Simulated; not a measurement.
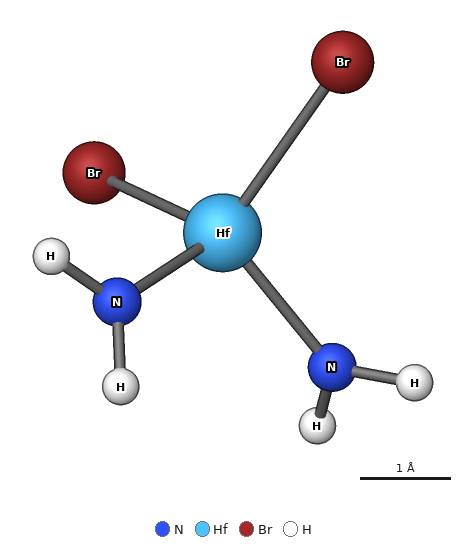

**Figure 1.** The input geometry (ball-and-stick view, seen at a tilt). Sticks mark near contacts. Bond lengths as drawn: Br–Hf 2.52 Å, Hf–N 2.00 to 2.01 Å and H–N 1.01 Å.

# Molecular dynamics of HfN₂H₄Br₂ (part 1 of 2)

System: HfN₂H₄Br₂, SMILES [NH2][Hf]([NH2])([Br])[Br].
Method: RKS revPBE-d4/def2-SVP.

The geometry comes from this level: PBE0-D4/def2-TZVP.

The input
```yaml
crystal:
  periodic: [false, false, false]
  atoms:
    - {symbol: N, position_ang: [1.390992, 0.912973, -0.278889]}
    - {symbol: Hf, position_ang: [-0.502550, 0.260036, -0.335801]}
    - {symbol: N, position_ang: [-0.527326, -1.356925, 0.854140]}
    - {symbol: Br, position_ang: [-1.100528, -0.437233, -2.680459]}
    - {symbol: Br, position_ang: [-2.042607, 2.006525, 0.622890]}
    - {symbol: H, position_ang: [2.116168, 0.660260, -0.937011]}
    - {symbol: H, position_ang: [1.749436, 1.613649, 0.356120]}
    - {symbol: H, position_ang: [0.260826, -1.735847, 1.358414]}
    - {symbol: H, position_ang: [-1.344411, -1.923428, 1.040598]}
basis:
  gaussian: {orbitals: def2-SVP}
hamiltonian: {xc: {name: revPBE}, dispersion: d4}
md: {timestep: 1 fs, n_steps: 20, ensemble: nve, temperature: 700, initial_velocities: maxwell_boltzmann, seed: 236}
```

Command:
```bash
dft run in.yaml --threads 4 --pin off --events-out ev --progress --plain --max-ram 11315MiB
```

Output
```
Functional definition: revPBE
  name "revPBE"
  cite "Zhang & Yang, Phys. Rev. Lett. 80, 890 (1998) doi:10.1103/PhysRevLett.80.890"
  cite "Perdew, Burke & Ernzerhof, Phys. Rev. Lett. 77, 3865 (1996) doi:10.1103/PhysRevLett.77.3865"
  parameter kappa = 1.245
  parameter beta = 0.06672455060314922
  exchange = pbe_x(kappa = kappa, mu = beta*pi^2/3)
  correlation = pbe_c(beta = beta)
1580 factors; their error is unknown
mean field evaluation 1: about -144403.5274 eV, gradient 9.0e1 eV
mean field evaluation 2: about -144277.9820 eV, gradient 2.2e2 eV
mean field evaluation 4: about -144418.0318 eV, gradient 2.8e1 eV
mean field evaluation 8: about -144420.4164 eV, gradient 6.3e-1 eV
mean field evaluation 16: about -144420.2402 eV, gradient 1.7e-4 eV
mean field -144420.24024256 eV, -5307.3459373594 hartree, gradient 2.3e-5 eV, S^2 0.000000; 0 other end points of the search recorded, 0 dependent functions left out
the calculation of the forces begins
reference -144420.24033826 eV, -5307.3459408761 hartree; 50, 50 occupied and 94, 94 virtual orbitals, 1580 factors
md step     0: t =     0.00 fs  T =   700.0 K  F+E_penalty+E_count = -144420.73661032 eV  E_kin = 0.633374 eV  conserved = -144420.10323633 eV  (30 SCF iters)
these checks for a lower state are left out or cut short: starts, cluster_reference, orbital_swaps, neighbouring_geometries, increment
1580 factors; their error is unknown
mean field -144420.12966846 eV, -5307.3418738361 hartree, gradient 1.2e-5 eV, S^2 0.000000; 0 other end points of the search recorded, 0 dependent functions left out
[... from here on the field's lines of each further geometry are left out, up to the last ...]
md step     1: t =     1.00 fs  T =   592.4 K  F+E_penalty+E_count = -144420.62525735 eV  E_kin = 0.536051 eV  conserved = -144420.08920683 eV  (31 SCF iters, 5 dispersion substeps)
md step     2: t =     2.00 fs  T =   443.5 K  F+E_penalty+E_count = -144420.47475480 eV  E_kin = 0.401260 eV  conserved = -144420.07349528 eV  (31 SCF iters, 5 dispersion substeps)
md step     3: t =     3.00 fs  T =   451.7 K  F+E_penalty+E_count = -144420.49450864 eV  E_kin = 0.408727 eV  conserved = -144420.08578121 eV  (31 SCF iters, 5 dispersion substeps)
md step     4: t =     4.00 fs  T =   494.0 K  F+E_penalty+E_count = -144420.53693484 eV  E_kin = 0.446964 eV  conserved = -144420.08997050 eV  (31 SCF iters, 5 dispersion substeps)
md step     5: t =     5.00 fs  T =   467.6 K  F+E_penalty+E_count = -144420.51095920 eV  E_kin = 0.423091 eV  conserved = -144420.08786848 eV  (30 SCF iters, 5 dispersion substeps)
md step     6: t =     6.00 fs  T =   385.8 K  F+E_penalty+E_count = -144420.43483186 eV  E_kin = 0.349115 eV  conserved = -144420.08571711 eV  (31 SCF iters, 5 dispersion substeps)
md step     7: t =     7.00 fs  T =   310.4 K  F+E_penalty+E_count = -144420.35816149 eV  E_kin = 0.280896 eV  conserved = -144420.07726554 eV  (31 SCF iters, 5 dispersion substeps)
md step     8: t =     8.00 fs  T =   365.9 K  F+E_penalty+E_count = -144420.40667361 eV  E_kin = 0.331033 eV  conserved = -144420.07564052 eV  (31 SCF iters, 5 dispersion substeps)
md step     9: t =     9.00 fs  T =   547.8 K  F+E_penalty+E_count = -144420.58880217 eV  E_kin = 0.495633 eV  conserved = -144420.09316897 eV  (31 SCF iters, 5 dispersion substeps)
md step    10: t =    10.00 fs  T =   622.0 K  F+E_penalty+E_count = -144420.66375832 eV  E_kin = 0.562781 eV  conserved = -144420.10097781 eV  (31 SCF iters, 5 dispersion substeps)
md step    11: t =    11.00 fs  T =   501.2 K  F+E_penalty+E_count = -144420.53550543 eV  E_kin = 0.453471 eV  conserved = -144420.08203402 eV  (31 SCF iters, 5 dispersion substeps)
md step    12: t =    12.00 fs  T =   421.8 K  F+E_penalty+E_count = -144420.45746281 eV  E_kin = 0.381611 eV  conserved = -144420.07585228 eV  (31 SCF iters, 5 dispersion substeps)
md step    13: t =    13.00 fs  T =   475.7 K  F+E_penalty+E_count = -144420.51995477 eV  E_kin = 0.430453 eV  conserved = -144420.08950205 eV  (31 SCF iters, 5 dispersion substeps)
md step    14: t =    14.00 fs  T =   496.2 K  F+E_penalty+E_count = -144420.54103921 eV  E_kin = 0.448939 eV  conserved = -144420.09210066 eV  (31 SCF iters, 5 dispersion substeps)
md step    15: t =    15.00 fs  T =   405.4 K  F+E_penalty+E_count = -144420.45608938 eV  E_kin = 0.366803 eV  conserved = -144420.08928612 eV  (31 SCF iters, 5 dispersion substeps)
md step    16: t =    16.00 fs  T =   256.6 K  F+E_penalty+E_count = -144420.31283948 eV  E_kin = 0.232207 eV  conserved = -144420.08063295 eV  (31 SCF iters, 5 dispersion substeps)
md step    17: t =    17.00 fs  T =   198.3 K  F+E_penalty+E_count = -144420.25204398 eV  E_kin = 0.179429 eV  conserved = -144420.07261544 eV  (30 SCF iters, 5 dispersion substeps)
md step    18: t =    18.00 fs  T =   320.8 K  F+E_penalty+E_count = -144420.37588790 eV  E_kin = 0.290296 eV  conserved = -144420.08559210 eV  (31 SCF iters, 5 dispersion substeps)
md step    19: t =    19.00 fs  T =   442.3 K  F+E_penalty+E_count = -144420.50143326 eV  E_kin = 0.400213 eV  conserved = -144420.10122008 eV  (51 SCF iters, 5 dispersion substeps)
the calculation of the forces begins
reference -144419.94085069 eV, -5307.3349349111 hartree; 50, 50 occupied and 94, 94 virtual orbitals, 1580 factors
1580 factors; their error is unknown
mean field evaluation 192: about -144403.0711 eV, gradient 9.0e1 eV
mean field -144419.94075506 eV, -5307.3349313969 hartree, gradient 1.6e-5 eV, S^2 0.000000; 1 other end points of the search recorded, 0 dependent functions left out
the calculation of the forces begins
reference -144419.94085069 eV, -5307.3349349111 hartree; 50, 50 occupied and 94, 94 virtual orbitals, 1580 factors
md step    20: t =    20.00 fs  T =   368.1 K  F+E_penalty+E_count = -144420.42245985 eV  E_kin = 0.333067 eV  conserved = -144420.08939308 eV  (52 SCF iters, 5 dispersion substeps)
```

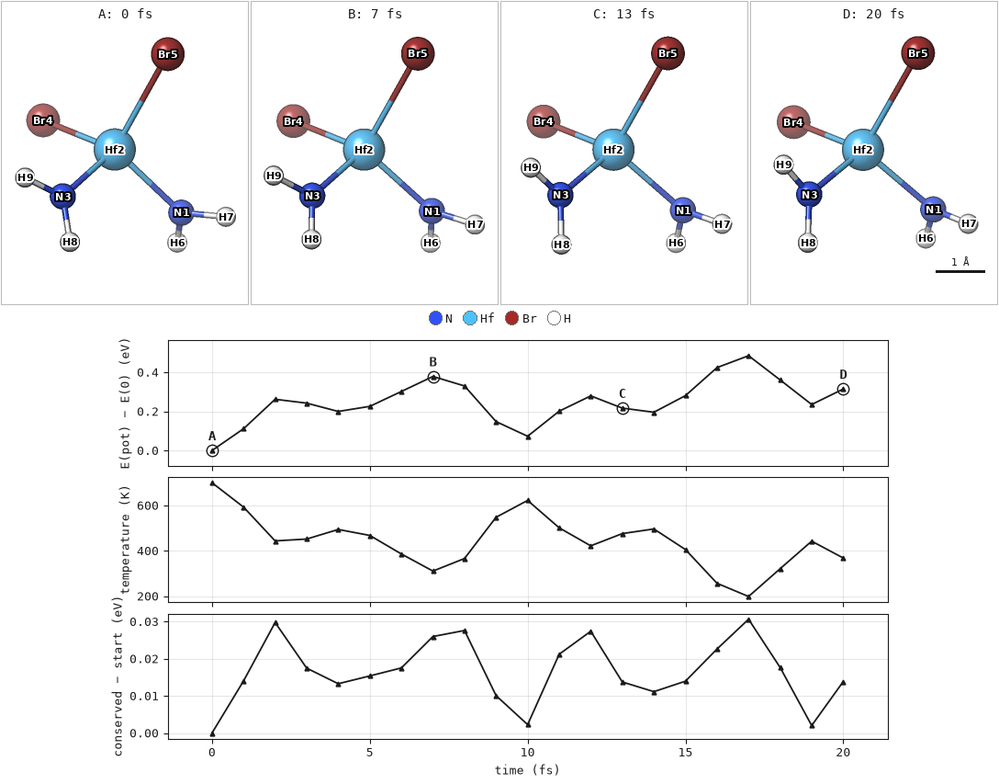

**Figure 2.** Frames of the molecular dynamics (ball-and-stick, seen at a tilt) above the curves, on which the letters mark them. The trajectory kept here has 21 frames over 20 fs. The temperature starts at 700 K, ranges from 198 to 700 K and averages 410 K over the second half. The potential energy ends 0.314 eV above its first value. The conserved quantity stays within 0.031 eV. After an unweighted best fit of the last frame on the first, the root-mean-square displacement is 0.17 Å.

```
Total energy: -144420.42255548 eV, -5307.3526372356 hartree
Atom 0 at     1.408417     1.014478    -0.438838 Å, force    -1.234202    -1.470505    -1.266191 eV/Å
Atom 1 at    -0.503706     0.241263    -0.352997 Å, force     0.553432     0.562974     1.222808 eV/Å
Atom 2 at    -0.615464    -1.399341     0.893134 Å, force     3.975666     1.369260    -1.122041 eV/Å
Atom 3 at    -1.063833    -0.432201    -2.651991 Å, force    -0.236818    -0.271828    -0.836181 eV/Å
Atom 4 at    -2.061003     2.034258     0.655445 Å, force     0.245126    -0.332839    -0.184160 eV/Å
Atom 5 at     2.100510     0.714636    -1.160812 Å, force    -0.250214     0.465795     0.727637 eV/Å
Atom 6 at     1.798414     1.403901     0.397374 Å, force     0.877486     0.544185     0.714939 eV/Å
Atom 7 at     0.144324    -1.960166     1.354764 Å, force    -1.149243     0.433784    -0.344696 eV/Å
Atom 8 at    -1.524429    -1.637952     1.115157 Å, force    -2.781234    -1.300826     1.087885 eV/Å
Dipole moment:     0.559888    -0.391918     0.300865 e Å
```

Trajectory as extended XYZ (Å, eV, eV/Å), 21 frames, from step=0 to step=20
```
9
Properties=species:S:1:pos:R:3:forces:R:3 step=0 time_fs=0.0 energy=-144420.73661 temperature=700.0
N     1.3910    0.9130   -0.2789   -0.4384  -0.2289   0.0392
Hf   -0.5026    0.2600   -0.3358   -0.1966   0.1488  -0.1647
N    -0.5273   -1.3569    0.8541    0.0705   0.3923  -0.2710
Br   -1.1005   -0.4372   -2.6805   -0.0494  -0.0887  -0.2283
Br   -2.0426    2.0065    0.6229   -0.1476   0.1657   0.1152
H     2.1162    0.6603   -0.9370    0.5245  -0.1566  -0.4438
H     1.7494    1.6136    0.3561    0.2780   0.4892   0.4307
H     0.2608   -1.7358    1.3584    0.5178  -0.3143   0.3801
H    -1.3444   -1.9234    1.0406   -0.5589  -0.4074   0.1425
9
Properties=species:S:1:pos:R:3:forces:R:3 step=1 time_fs=1.0 energy=-144420.62526 temperature=592.4
N     1.3869    0.9189   -0.2867    0.8619  -0.4958  -0.8655
Hf   -0.5026    0.2589   -0.3368   -0.1685   0.2171  -0.1275
N    -0.5358   -1.3563    0.8525    3.3237   1.0012   0.1415
Br   -1.0985   -0.4368   -2.6785   -0.0649  -0.0995  -0.2650
Br   -2.0435    2.0079    0.6245   -0.1248   0.1328   0.0950
H     2.1559    0.6644   -0.9522   -0.6626   0.1251   0.4349
H     1.7778    1.5987    0.3546    0.1601   0.4691   0.4692
H     0.2583   -1.7808    1.3862   -0.4756   0.4662  -0.4798
H    -1.3033   -1.9005    1.0575   -2.8493  -1.8162   0.5971
9
Properties=species:S:1:pos:R:3:forces:R:3 step=2 time_fs=2.0 energy=-144420.47476 temperature=443.5
N     1.3834    0.9246   -0.2951    1.9093  -0.3933  -1.1463
Hf   -0.5027    0.2577   -0.3379   -0.1521   0.2849  -0.0873
N    -0.5420   -1.3551    0.8509    4.6305   0.8267   0.5334
Br   -1.0966   -0.4364   -2.6765   -0.0802  -0.1104  -0.3041
Br   -2.0445    2.0094    0.6262   -0.1037   0.1029   0.0760
H     2.1893    0.6697   -0.9633   -1.4517   0.2712   0.9253
H     1.8076    1.5883    0.3575   -0.1055   0.2112   0.2667
H     0.2511   -1.8213    1.4094   -0.9983   1.0259  -1.0410
H    -1.2896   -1.8950    1.0801   -3.6481  -2.2190   0.7773
9
Properties=species:S:1:pos:R:3:forces:R:3 step=3 time_fs=3.0 energy=-144420.49451 temperature=451.7
N     1.3812    0.9299   -0.3043    2.5431  -0.0940  -0.9401
Hf   -0.5028    0.2566   -0.3389   -0.1459   0.3576  -0.0424
N    -0.5450   -1.3532    0.8497    3.2624  -0.6392   1.2703
Br   -1.0946   -0.4360   -2.6746   -0.0941  -0.1214  -0.3450
Br   -2.0454    2.0108    0.6278   -0.0839   0.0760   0.0581
H     2.2087    0.6776   -0.9655   -1.7668   0.2759   1.0137
H     1.8365    1.5799    0.3630   -0.4436  -0.1117  -0.0279
H     0.2345   -1.8520    1.4226   -1.0659   1.2884  -1.2580
H    -1.3107   -1.9107    1.1102   -2.2053  -1.0317   0.2712
9
Properties=species:S:1:pos:R:3:forces:R:3 step=4 time_fs=4.0 energy=-144420.53694 temperature=494.0
N     1.3808    0.9352   -0.3142    2.6500   0.2209  -0.4506
Hf   -0.5030    0.2555   -0.3399   -0.1409   0.4272   0.0159
N    -0.5458   -1.3518    0.8493    1.0071  -2.1333   1.9234
Br   -1.0926   -0.4356   -2.6728   -0.1055  -0.1318  -0.3849
Br   -2.0464    2.0123    0.6295   -0.0633   0.0500   0.0401
H     2.2113    0.6881   -0.9580   -1.6169   0.1551   0.7448
H     1.8611    1.5705    0.3682   -0.7410  -0.3384  -0.2536
H     0.2076   -1.8704    1.4238   -0.7619   1.2480  -1.1543
H    -1.3529   -1.9363    1.1428   -0.2276   0.5023  -0.4807
9
Properties=species:S:1:pos:R:3:forces:R:3 step=5 time_fs=5.0 energy=-144420.51096 temperature=467.6
N     1.3822    0.9407   -0.3243    2.1172   0.4757   0.2259
Hf   -0.5031    0.2544   -0.3410   -0.1234   0.4815   0.0949
N    -0.5459   -1.3519    0.8503   -0.9396  -2.7183   2.0093
Br   -1.0907   -0.4352   -2.6710   -0.1144  -0.1412  -0.4209
Br   -2.0473    2.0138    0.6312   -0.0405   0.0227   0.0214
H     2.1984    0.7001   -0.9434   -0.9783  -0.0911   0.1261
H     1.8786    1.5578    0.3710   -0.9134  -0.3937  -0.3184
H     0.1734   -1.8768    1.4140   -0.0983   0.8772  -0.7210
H    -1.3973   -1.9571    1.1708    1.0907   1.4872  -1.0173
```
